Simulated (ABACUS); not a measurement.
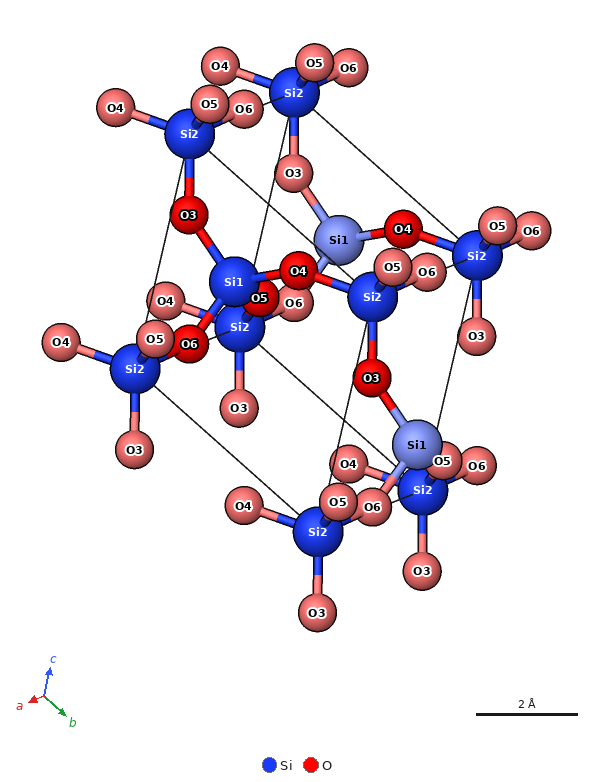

Figure 1. The structure as given in the input (ball-and-stick view of the cell of the calculation, seen slightly off an axis; neighbours outside the cell are drawn fainter; atoms are numbered from 1 in the order of the input). An atom can appear more than once, as a periodic image.

Run report: SiO2, band-structure run (part 1 of 2)

- system: SiO2 (I-42d, 6 atoms in the cell)
- method: Kohn-Sham DFT of a periodic cell, PBEsol, PseudoDojo NC SR 0.5 PBE standard, no spin polarisation (ABACUS 3.10.1)

The structure derives from a Materials Project entry. It belongs to a series of runs on one base structure; here: bands on the converged density.

**Input file**
```
INPUT_PARAMETERS
suffix              SiO2
calculation         nscf
basis_type          pw
pseudo_dir          ./
symmetry            -1
dft_functional      pbesol
ecutwfc             84.0
pseudo_rcut         7
nspin               1
nbands              26
ks_solver           dav
smearing_method     fd
smearing_sigma      0.00367493
scf_thr             1e-08
scf_nmax            100
mixing_type         broyden
mixing_beta         0.7
init_chg            file
pw_diag_thr         1e-07
out_band            1
kpar                4
```

**File STRU**
```
ATOMIC_SPECIES
Si 28.0850 Si.upf
O 15.9990 O.upf

LATTICE_CONSTANT
1.8897261246

LATTICE_VECTORS
-2.4772904650 2.4772904650 3.6556712400
2.4772904650 -2.4772904650 3.6556712400
2.4772904650 2.4772904650 -3.6556712400

ATOMIC_POSITIONS
Direct

Si
0.0
2
0.7500000000 0.2500000000 0.5000000000 1 1 1
0.0000000000 0.0000000000 0.0000000000 1 1 1

O
0.0
4
0.8750000000 0.0282138700 0.6532138700 1 1 1
0.9717861300 0.6250000000 0.8467861300 1 1 1
0.3750000000 0.2217861300 0.3467861300 1 1 1
0.7782138700 0.1250000000 0.1532138700 1 1 1
```

**File KPT**
```
K_POINTS
13
Line
0.00000000 0.00000000 0.00000000 6 // G
0.00000000 0.00000000 0.50000000 6 // X
-0.22960937 0.22960937 0.50000000 6 // Y
-0.36480468 0.36480468 0.36480468 6 // S
0.00000000 0.00000000 0.00000000 6 // G
0.50000000 0.50000000 -0.50000000 6 // Z
0.36480468 0.63519532 -0.36480468 6 // S1
0.00000000 0.50000000 0.00000000 6 // N
0.25000000 0.25000000 0.25000000 6 // P
0.50000000 0.50000000 -0.22960937 6 // Y1
0.50000000 0.50000000 -0.50000000 1 // Z
0.00000000 0.00000000 0.50000000 6 // X
0.25000000 0.25000000 0.25000000 1 // P
```

Hardware: 4 threads of Intel Xeon @ 2.50GHz (Skylake/Cascade Lake), 32 GiB of memory available, shared host.

Command:
```bash
OMP_NUM_THREADS=1 mpirun -np 4 abacus > log
```

**What the program printed**
```
ABACUS v3.10.1

               Atomic-orbital Based Ab-initio Computation at UStc

 ------------------------------------------------------------------------------------

 READING GENERAL INFORMATION
                           global_out_dir = OUT.SiO2/
                           global_in_card = INPUT
                               pseudo_dir = ./
                              orbital_dir =
                                    DSIZE = 4
                                    GSIZE = 1

 READING UNITCELL INFORMATION
                                    ntype = 2
                  lattice constant (Bohr) = 1.88973
              lattice constant (Angstrom) = 1

 READING ATOM TYPE 1
                               atom label = Si
                      L=0, number of zeta = 1
                      L=1, number of zeta = 1
                      L=2, number of zeta = 1
             number of atom for this type = 2

 READING ATOM TYPE 2
                               atom label = O
                      L=0, number of zeta = 1
                      L=1, number of zeta = 1
                      L=2, number of zeta = 1
             number of atom for this type = 4

                        TOTAL ATOM NUMBER = 6
DIRECT COORDINATES
    atom                   x                   y                   z     mag                  vx                  vy                  vz
taud_Si1            0.7500000000        0.2500000000        0.5000000000  0.0000        0.0000000000        0.0000000000        0.0000000000
taud_Si2            0.0000000000        0.0000000000        0.0000000000  0.0000        0.0000000000        0.0000000000        0.0000000000
taud_O1            0.8750000000        0.0282138700        0.6532138700  0.0000        0.0000000000        0.0000000000        0.0000000000
taud_O2            0.9717861300        0.6250000000        0.8467861300  0.0000        0.0000000000        0.0000000000        0.0000000000
taud_O3            0.3750000000        0.2217861300        0.3467861300  0.0000        0.0000000000        0.0000000000        0.0000000000
taud_O4            0.7782138700        0.1250000000        0.1532138700  0.0000        0.0000000000        0.0000000000        0.0000000000

                          Volume (Bohr^3) = 605.588
                             Volume (A^3) = 89.7388

 Lattice vectors: (Cartesian coordinate: in unit of a_0)
             -2.47729            +2.47729            +3.65567
             +2.47729            -2.47729            +3.65567
             +2.47729            +2.47729            -3.65567
 Reciprocal vectors: (Cartesian coordinate: in unit of 2 pi/a_0)
                   +0           +0.201833           +0.136774
            +0.201833                  +0           +0.136774
            +0.201833           +0.201833                  +0
 The esolver type has been set to : ksdft_pw

                PAO radial cut off (Bohr) = 7

 Read in pseudopotential file is Si.upf
                     pseudopotential type = NC
          exchange-correlation functional = PBE
                 nonlocal core correction = 1
                        valence electrons = 4
                                     lmax = 2
                           number of zeta = 2
                     number of projectors = 6
                           L of projector = 0
                           L of projector = 0
                           L of projector = 1
                           L of projector = 1
                           L of projector = 2
                           L of projector = 2
 XC functional updated to : pbesol
          exchange-correlation functional = PBESOL
                PAO radial cut off (Bohr) = 7

 Read in pseudopotential file is O.upf
                     pseudopotential type = NC
          exchange-correlation functional = PBE
                 nonlocal core correction = 1
                        valence electrons = 6
                                     lmax = 2
                           number of zeta = 2
                     number of projectors = 5
                           L of projector = 0
                           L of projector = 0
                           L of projector = 1
                           L of projector = 1
                           L of projector = 2
 XC functional updated to : pbesol
          exchange-correlation functional = PBESOL
     initial pseudo atomic orbital number = 24

 SETUP THE ELECTRONS NUMBER
            electron number of element Si = 4
      total electron number of element Si = 8
             electron number of element O = 6
       total electron number of element O = 24
            AUTOSET number of electrons:  = 32
                           occupied bands = 16
                                   NBANDS = 26
                                   NLOCAL = 54

 SETUP THE PLANE WAVE BASIS
 energy cutoff for charge/potential (unit:Ry) = 336
            fft grid for charge/potential = [ 60, 60, 60 ]
                        fft grid division = [ 1, 1, 1 ]
        big fft grid for charge/potential = [ 60, 60, 60 ]
                                     nbxx = 216000
                                     nrxx = 216000

 SETUP PLANE WAVES FOR CHARGE/POTENTIAL
                    number of plane waves = 63001
                         number of sticks = 2443

 PARALLEL PW FOR CHARGE/POTENTIAL
     PROC   COLUMNS(POT)             PW
        1           2443          63001
 --------------- sum -------------------
        1           2443          63001
                            number of |g| = 3597
                                  max |g| = 30.3907
                                  min |g| = 0

----------- Double Check Mixing Parameters Begin ------------
mixing_type: broyden
mixing_beta: 0.7
mixing_gg0: 1
mixing_gg0_min: 0.1
mixing_ndim: 8
----------- Double Check Mixing Parameters End ------------

 SETUP K-POINTS
                                    nspin = 1
                                   nkstot = 68
K-POINTS DIRECT COORDINATES
 KPOINTS    DIRECT_X    DIRECT_Y    DIRECT_Z  WEIGHT
       1  0.00000000  0.00000000  0.00000000  1.0000
       2  0.00000000  0.00000000  0.08333333  1.0000
       3  0.00000000  0.00000000  0.16666667  1.0000
       4  0.00000000  0.00000000  0.25000000  1.0000
       5  0.00000000  0.00000000  0.33333333  1.0000
       6  0.00000000  0.00000000  0.41666667  1.0000
       7  0.00000000  0.00000000  0.50000000  1.0000
       8 -0.03826823  0.03826823  0.50000000  1.0000
       9 -0.07653646  0.07653646  0.50000000  1.0000
      10 -0.11480469  0.11480469  0.50000000  1.0000
      11 -0.15307291  0.15307291  0.50000000  1.0000
      12 -0.19134114  0.19134114  0.50000000  1.0000
      13 -0.22960937  0.22960937  0.50000000  1.0000
      14 -0.25214192  0.25214192  0.47746745  1.0000
      15 -0.27467447  0.27467447  0.45493489  1.0000
      16 -0.29720703  0.29720703  0.43240234  1.0000
      17 -0.31973958  0.31973958  0.40986979  1.0000
      18 -0.34227213  0.34227213  0.38733723  1.0000
      19 -0.36480468  0.36480468  0.36480468  1.0000
      20 -0.30400390  0.30400390  0.30400390  1.0000
      21 -0.24320312  0.24320312  0.24320312  1.0000
      22 -0.18240234  0.18240234  0.18240234  1.0000
      23 -0.12160156  0.12160156  0.12160156  1.0000
      24 -0.06080078  0.06080078  0.06080078  1.0000
      25  0.00000000  0.00000000  0.00000000  1.0000
      26  0.08333333  0.08333333 -0.08333333  1.0000
      27  0.16666667  0.16666667 -0.16666667  1.0000
      28  0.25000000  0.25000000 -0.25000000  1.0000
      29  0.33333333  0.33333333 -0.33333333  1.0000
      30  0.41666667  0.41666667 -0.41666667  1.0000
[... 38 further k points ...]

           k-point number in this process = 17
       minimum distributed K point number = 17

[... K-POINTS CARTESIAN COORDINATES: 17 rows ...]

[... K-POINTS DIRECT COORDINATES: 17 rows ...]

 SETUP PLANE WAVES FOR WAVE FUNCTIONS
     energy cutoff for wavefunc (unit:Ry) = 84
              fft grid for wave functions = [ 60, 60, 60 ]
                    number of plane waves = 9321
                         number of sticks = 689

 PARALLEL PW FOR WAVE FUNCTIONS
     PROC   COLUMNS(POT)             PW
        1            689           9321
 --------------- sum -------------------
        1            689           9321

 SETUP NONLOCAL PSEUDOPOTENTIALS IN PLANE WAVE BASIS
 Si non-local projectors:
 projector 1 L=0
 projector 2 L=0
 projector 3 L=1
 projector 4 L=1
 projector 5 L=2
 projector 6 L=2
 O non-local projectors:
 projector 1 L=0
 projector 2 L=0
 projector 3 L=1
 projector 4 L=1
 projector 5 L=2
      TOTAL NUMBER OF NONLOCAL PROJECTORS = 88

 Init Non-Local PseudoPotential table :
 Init Non-Local-Pseudopotential done.

                                     npwx = 7889

 Make real space PAO into reciprocal space.
       max mesh points in Pseudopotential = 701
     dq(describe PAO in reciprocal space) = 0.01
                                    max q = 1104

 number of pseudo atomic orbitals for Si is 2
WARNING: norm of atomic wavefunction # 1 of atomic type Si is 0.999875, renormalized
WARNING: norm of atomic wavefunction # 2 of atomic type Si is 0.996128, renormalized

 number of pseudo atomic orbitals for O is 2
WARNING: norm of atomic wavefunction # 2 of atomic type O is 0.999977, renormalized

 -------------------------------------------
 NONSELF-CONSISTENT
```

The ABACUS run behind this: 6 atoms in its input, one SCF iteration, on 4 MPI ranks of Intel Xeon Platinum 8175M (Skylake/Cascade Lake).
